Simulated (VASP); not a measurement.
# InSe: electron bands

InSe (space group P6₃/mmc, No. 194), with a = 4.027 Å and c = 17.197 Å. The plot shows bands taken from an SCAN calculation by VASP (8 × 8 × 2 k-points). Dots are the computed points. Zero is the top of the valence band.

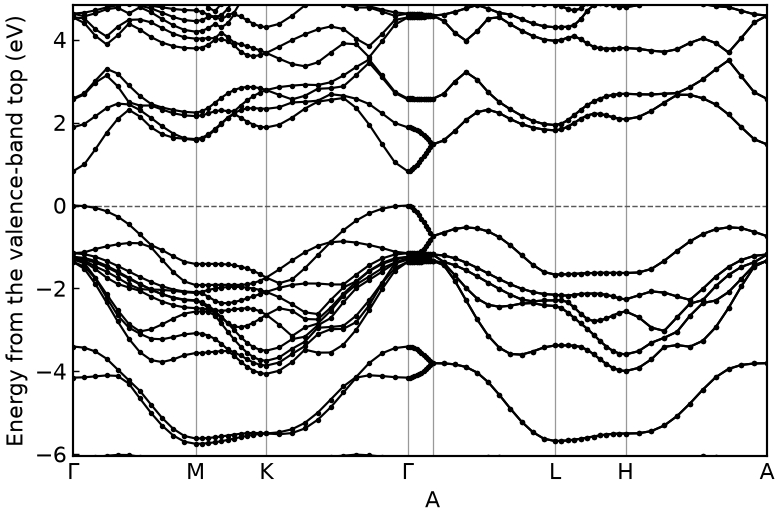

Both band edges lie at Γ on this path. The smallest gap on the path, 0.83 eV, is a vertical one to within 0.01 eV. The uppermost set of filled bands, 12 in number, spans 5.7 eV on these lines. Spin–orbit coupling is left out; with In in the crystal it would split and shift some of these bands, gaps included. The run says nothing on whether this crystal structure is the stable one.

| point | highest filled (eV) | lowest empty (eV) | difference (eV) |
| --- | --- | --- | --- |
| Γ | 0.00 | 0.83 | 0.83 |
| M | −1.41 | 1.58 | 2.99 |
| K | −1.74 | 1.88 | 3.62 |
| A | −0.74 | 1.47 | 2.21 |
| L | −1.67 | 1.81 | 3.48 |
| H | −1.63 | 2.08 | 3.71 |

The run (VASP, SCF and bands, SCAN, InSe, 8 atoms, k-mesh 8×8×2, cutoff 400 eV) took 7.7 min on 4 MPI ranks of Intel Xeon 6975P-C (Granite Rapids), shared host.
